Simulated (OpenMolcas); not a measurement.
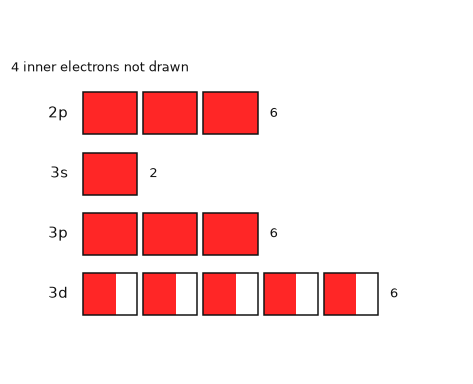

Figure 1. The outer shells of the leading configuration of the lowest level: a box for each of the 2l + 1 orbitals, shaded by the share of the shell that is filled, with the electron count at the right.

## Run report: Ni⁴⁺, multiconfigurational calculation

- system: Ni⁴⁺, among 2 point charges of −1.95 e at 2.14 Å, linear (D∞h), whose field is part of the energies.
- method: state-averaged SS-CASPT2, IPEA shift 0.25, imaginary shift 0.1 hartree, closed shells 3s 3p correlated, active space 6 electrons in the shell 3d, basis ANO-RCC-VDZP, DKH2 scalar Hamiltonian, spin-orbit coupling by RASSI with atomic mean-field integrals (OpenMolcas)

Key numbers:

- outcome: converged
- energy of the lowest spin-free term: −1519.17177 hartree
- energy of the lowest spin-orbit level: −1519.17610 hartree
- CASPT2 correlation energy: −0.2949 hartree
- largest spread among components of a term: 12.4 cm⁻¹
- lowest reference weight: 0.956
- hardware: 1 thread of Arm Neoverse V1, 24 GiB of memory available, shared host
- wall time: 6.1 s

Remarks:

To bear in mind: point charges lack covalency, field too small at true ligand charges; small active space favours high spin, ground spin may be wrong.

Input:
```
&GATEWAY
Coord
1

Ni 0.0 0.0 0.0
Basis=ANO-RCC-VDZP
Group=XYZ
NoMove
AngMom=0.0 0.0 0.0
AMFI
XField
1 Angstrom 0
0.000000 0.000000 2.140000 -1.950000
&SEWARD
&RASSCF
FileOrb=start.orb
Symmetry=1
Spin=5
nActEl=6 0 0
Inactive=3 6
Ras2=5 0
CIRoot=5 5 1
SDav=5
CIMx=300
Iter=120 100
PrWF=0.3
OrbListing=Nothing
MaxOrb=0
>>> COPY $Project.JobIph JOB001
&RASSCF
FileOrb=start.orb
Symmetry=1
Spin=3
nActEl=6 0 0
Inactive=3 6
Ras2=5 0
CIRoot=45 45 1
SDav=45
CIMx=300
Iter=120 100
PrWF=0.3
OrbListing=Nothing
MaxOrb=0
>>> COPY $Project.JobIph JOB002
&RASSCF
FileOrb=start.orb
Symmetry=1
Spin=1
nActEl=6 0 0
Inactive=3 6
Ras2=5 0
CIRoot=50 50 1
SDav=50
CIMx=300
Iter=120 100
PrWF=0.3
OrbListing=Nothing
MaxOrb=0
>>> COPY $Project.JobIph JOB003
&RASSI
NrOfJobIphs=3 5 45 50
1 2 3 4 5
1 2 3 4 5 6 7 8 9 10 11 12 13 14 15 16 17 18 19 20 21 22 23 24 25 26 27
28 29 30 31 32 33 34 35 36 37 38 39 40 41 42 43 44 45
1 2 3 4 5 6 7 8 9 10 11 12 13 14 15 16 17 18 19 20 21 22 23 24 25 26 27
28 29 30 31 32 33 34 35 36 37 38 39 40 41 42 43 44 45 46 47 48 49 50
IphNames
JOB001
JOB002
JOB003
EJob
SpinOrbit
DIPRint=1.0
SOCoupling=1000.0
Subsets=2
Property=9
'ANGMOM' 1 'ANGMOM' 2 'ANGMOM' 3 'MLTPL  1' 1 'MLTPL  1' 2 'MLTPL  1' 3
'AMFI' 1 'AMFI' 2 'AMFI' 3
SOProperty=3
'ANGMOM' 1 'ANGMOM' 2 'ANGMOM' 3
>>> COPY JOB001 $Project.JobIph
&CASPT2
Multistate=5 1 2 3 4 5
NoMult
Frozen=2 3
IPEA=0.25
Imaginary=0.1
MaxIter=60
WThr=0.0 0.3 0.05
PrWF=0.5
NoMix
>>> COPY JOB002 $Project.JobIph
&CASPT2
Multistate=45 1 2 3 4 5 6 7 8 9 10 11 12 13 14 15 16 17 18 19 20 21 22
23 24 25 26 27 28 29 30 31 32 33 34 35 36 37 38 39 40 41 42 43 44 45
NoMult
Frozen=2 3
IPEA=0.25
Imaginary=0.1
MaxIter=60
WThr=0.0 0.3 0.05
PrWF=0.5
NoMix
>>> COPY JOB003 $Project.JobIph
&CASPT2
Multistate=50 1 2 3 4 5 6 7 8 9 10 11 12 13 14 15 16 17 18 19 20 21 22
23 24 25 26 27 28 29 30 31 32 33 34 35 36 37 38 39 40 41 42 43 44 45 46
47 48 49 50
NoMult
Frozen=2 3
IPEA=0.25
Imaginary=0.1
MaxIter=60
WThr=0.0 0.3 0.05
PrWF=0.5
NoMix
```

The file start.orb holds starting orbitals from an earlier step. A driver script formed the levels outside the program, from RASSI's spin-orbit matrix and the CASPT2 energies (for multi-state variants, the effective Hamiltonian), averaged over the components of each term or state. The log and the time are those of the CASPT2 step.

Run as:
```bash
OMP_NUM_THREADS=1 MOLCAS_MEM=1689 MOLCAS_PROJECT=a pymolcas a.inp > a.log  # once for each step of the input, in one work folder
```

Log (extracts):
```
--- CASPT2 ---
Orbital specifications:
      -----------------------

      Symmetry species                           1   2
                                                ag  au
      Frozen orbitals                            2   3
      Inactive orbitals                          1   3
      Active orbitals                            5   0
      Secondary orbitals                         7  13
      Deleted orbitals                           0   0
      Number of basis functions                 15  19
Type of calculation                        SS-CASPT2
      Fock operator                              state-specific
      IPEA shift                                 0.25
      Real shift                                 0.00
      Imaginary shift                            0.10
      The input orbitals will be transformed to quasi-canonical
Reference energy:       -1518.8769101243
      E2 (Non-variational):      -0.2948060910
      Shift correction:          -0.0000515241
      E2 (Variational):          -0.2948576151
      Total energy:           -1519.1717677394
      Residual norm:              0.0000007064
      Reference weight:           0.96510
      Contributions to the CASPT2 correlation energy
      Active & Virtual Only:         -0.0846442883
      One Inactive Excited:          -0.1469628209
      Two Inactive Excited:          -0.0631989818
Reference energy:       -1518.8769101243
      E2 (Non-variational):      -0.2948051240
      Shift correction:          -0.0000515202
      E2 (Variational):          -0.2948566442
      Total energy:           -1519.1717667685
      Residual norm:              0.0000007064
      Reference weight:           0.96510
      Contributions to the CASPT2 correlation energy
      Active & Virtual Only:         -0.0846435985
      One Inactive Excited:          -0.1469625437
      Two Inactive Excited:          -0.0631989818
::    CASPT2 Root  1     Total energy:  -1519.17176774
::    CASPT2 Root  2     Total energy:  -1519.17176677
::    CASPT2 Root  3     Total energy:  -1519.14808430
::    CASPT2 Root  4     Total energy:  -1519.14808430
::    CASPT2 Root  5     Total energy:  -1519.13638214
--- CASPT2 ---
Orbital specifications:
      -----------------------

      Symmetry species                           1   2
                                                ag  au
      Frozen orbitals                            2   3
      Inactive orbitals                          1   3
      Active orbitals                            5   0
      Secondary orbitals                         7  13
      Deleted orbitals                           0   0
      Number of basis functions                 15  19
Type of calculation                        SS-CASPT2
      Fock operator                              state-specific
      IPEA shift                                 0.25
      Real shift                                 0.00
      Imaginary shift                            0.10
      The input orbitals will be transformed to quasi-canonical
Reference energy:       -1518.7366810432
      E2 (Non-variational):      -0.2988379549
      Shift correction:          -0.0000517210
      E2 (Variational):          -0.2988896759
      Total energy:           -1519.0355707191
      Residual norm:              0.0000002086
      Reference weight:           0.96460
      Contributions to the CASPT2 correlation energy
      Active & Virtual Only:         -0.0837415194
      One Inactive Excited:          -0.1577989992
      Two Inactive Excited:          -0.0572974362
Reference energy:       -1518.7363325737
      E2 (Non-variational):      -0.2991141510
      Shift correction:          -0.0000521222
      E2 (Variational):          -0.2991662732
      Total energy:           -1519.0354988470
      Residual norm:              0.0000002220
      Reference weight:           0.96450
      Contributions to the CASPT2 correlation energy
      Active & Virtual Only:         -0.0837966035
      One Inactive Excited:          -0.1578359020
      Two Inactive Excited:          -0.0574816455
::    CASPT2 Root  1     Total energy:  -1519.03557072
::    CASPT2 Root  2     Total energy:  -1519.03549885
::    CASPT2 Root  3     Total energy:  -1519.03549885
::    CASPT2 Root  4     Total energy:  -1519.03389066
::    CASPT2 Root  5     Total energy:  -1519.03393272
::    CASPT2 Root  6     Total energy:  -1519.03609623
::    CASPT2 Root  7     Total energy:  -1519.03610568
::    CASPT2 Root  8     Total energy:  -1519.03169196
::    CASPT2 Root  9     Total energy:  -1519.03170609
::    CASPT2 Root 10     Total energy:  -1519.02172425
::    CASPT2 Root 11     Total energy:  -1519.02172422
::    CASPT2 Root 12     Total energy:  -1519.03502800
::    CASPT2 Root 13     Total energy:  -1519.03248207
::    CASPT2 Root 14     Total energy:  -1519.03248207
::    CASPT2 Root 15     Total energy:  -1519.02084753
::    CASPT2 Root 16     Total energy:  -1519.02084806
::    CASPT2 Root 17     Total energy:  -1519.02134509
::    CASPT2 Root 18     Total energy:  -1519.02133736
::    CASPT2 Root 19     Total energy:  -1519.01801293
::    CASPT2 Root 20     Total energy:  -1519.01801293
::    CASPT2 Root 21     Total energy:  -1519.01532344
::    CASPT2 Root 22     Total energy:  -1519.00158268
::    CASPT2 Root 23     Total energy:  -1518.99990701
::    CASPT2 Root 24     Total energy:  -1518.99990701
::    CASPT2 Root 25     Total energy:  -1518.99789201
::    CASPT2 Root 26     Total energy:  -1518.99788780
::    CASPT2 Root 27     Total energy:  -1518.99450772
::    CASPT2 Root 28     Total energy:  -1518.99450552
::    CASPT2 Root 29     Total energy:  -1518.99075942
::    CASPT2 Root 30     Total energy:  -1518.99077711
--- CASPT2 ---
Orbital specifications:
      -----------------------

      Symmetry species                           1   2
                                                ag  au
      Frozen orbitals                            2   3
      Inactive orbitals                          1   3
      Active orbitals                            5   0
      Secondary orbitals                         7  13
      Deleted orbitals                           0   0
      Number of basis functions                 15  19
Type of calculation                        SS-CASPT2
      Fock operator                              state-specific
      IPEA shift                                 0.25
      Real shift                                 0.00
      Imaginary shift                            0.10
      The input orbitals will be transformed to quasi-canonical
Reference energy:       -1518.6754026664
      E2 (Non-variational):      -0.3001252027
      Shift correction:          -0.0000529884
      E2 (Variational):          -0.3001781910
      Total energy:           -1518.9755808574
      Residual norm:              0.0000001446
      Reference weight:           0.96433
      Contributions to the CASPT2 correlation energy
      Active & Virtual Only:         -0.0834965398
      One Inactive Excited:          -0.1616388421
      Two Inactive Excited:          -0.0549898207
Reference energy:       -1518.6746860194
      E2 (Non-variational):      -0.3001290697
      Shift correction:          -0.0000528154
      E2 (Variational):          -0.3001818851
      Total energy:           -1518.9748679045
      Residual norm:              0.0000001514
      Reference weight:           0.96436
      Contributions to the CASPT2 correlation energy
      Active & Virtual Only:         -0.0833142282
      One Inactive Excited:          -0.1619985321
      Two Inactive Excited:          -0.0548163094
::    CASPT2 Root  1     Total energy:  -1518.97558086
::    CASPT2 Root  2     Total energy:  -1518.97486790
::    CASPT2 Root  3     Total energy:  -1518.97486791
::    CASPT2 Root  4     Total energy:  -1518.97129233
::    CASPT2 Root  5     Total energy:  -1518.97129318
::    CASPT2 Root  6     Total energy:  -1518.96913862
::    CASPT2 Root  7     Total energy:  -1518.96913800
::    CASPT2 Root  8     Total energy:  -1518.96540376
::    CASPT2 Root  9     Total energy:  -1518.96541197
::    CASPT2 Root 10     Total energy:  -1518.96337836
::    CASPT2 Root 11     Total energy:  -1518.96340149
::    CASPT2 Root 12     Total energy:  -1518.95524282
::    CASPT2 Root 13     Total energy:  -1518.95524283
::    CASPT2 Root 14     Total energy:  -1518.95967925
::    CASPT2 Root 15     Total energy:  -1518.95967706
::    CASPT2 Root 16     Total energy:  -1518.95666705
::    CASPT2 Root 17     Total energy:  -1518.95662985
::    CASPT2 Root 18     Total energy:  -1518.95925518
::    CASPT2 Root 19     Total energy:  -1518.95925518
::    CASPT2 Root 20     Total energy:  -1518.95881055
::    CASPT2 Root 21     Total energy:  -1518.94335243
::    CASPT2 Root 22     Total energy:  -1518.94335243
::    CASPT2 Root 23     Total energy:  -1518.95006764
::    CASPT2 Root 24     Total energy:  -1518.93396845
::    CASPT2 Root 25     Total energy:  -1518.93396844
::    CASPT2 Root 26     Total energy:  -1518.92005681
::    CASPT2 Root 27     Total energy:  -1518.92444859
::    CASPT2 Root 28     Total energy:  -1518.92444865
::    CASPT2 Root 29     Total energy:  -1518.89831396
::    CASPT2 Root 30     Total energy:  -1518.89130839
```

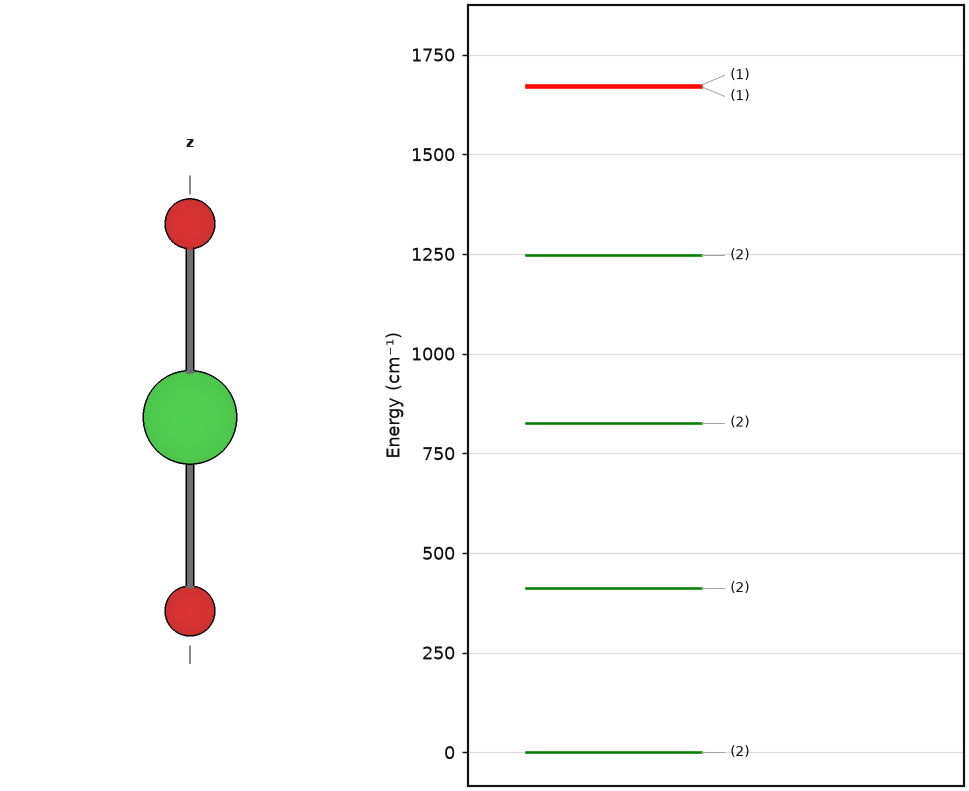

Figure 2. Ni⁴⁺ (3d⁶) among 2 point charges of −1.95 e at 2.14 Å, arranged as: linear (D∞h), with its levels. Labels give the representation in O, Td, D4 or D3 as the site allows (double group for half-integer spin) where it could be assigned and, in brackets, the degeneracy; spin-free states, where drawn, share the zero of the spin-orbit levels. The ground level is doubly degenerate, 100 % from states of spin multiplicity 5. Its principal g values are 0.00, 0.00 and 12.00, easy-axis. The next level lies at 411 cm⁻¹.
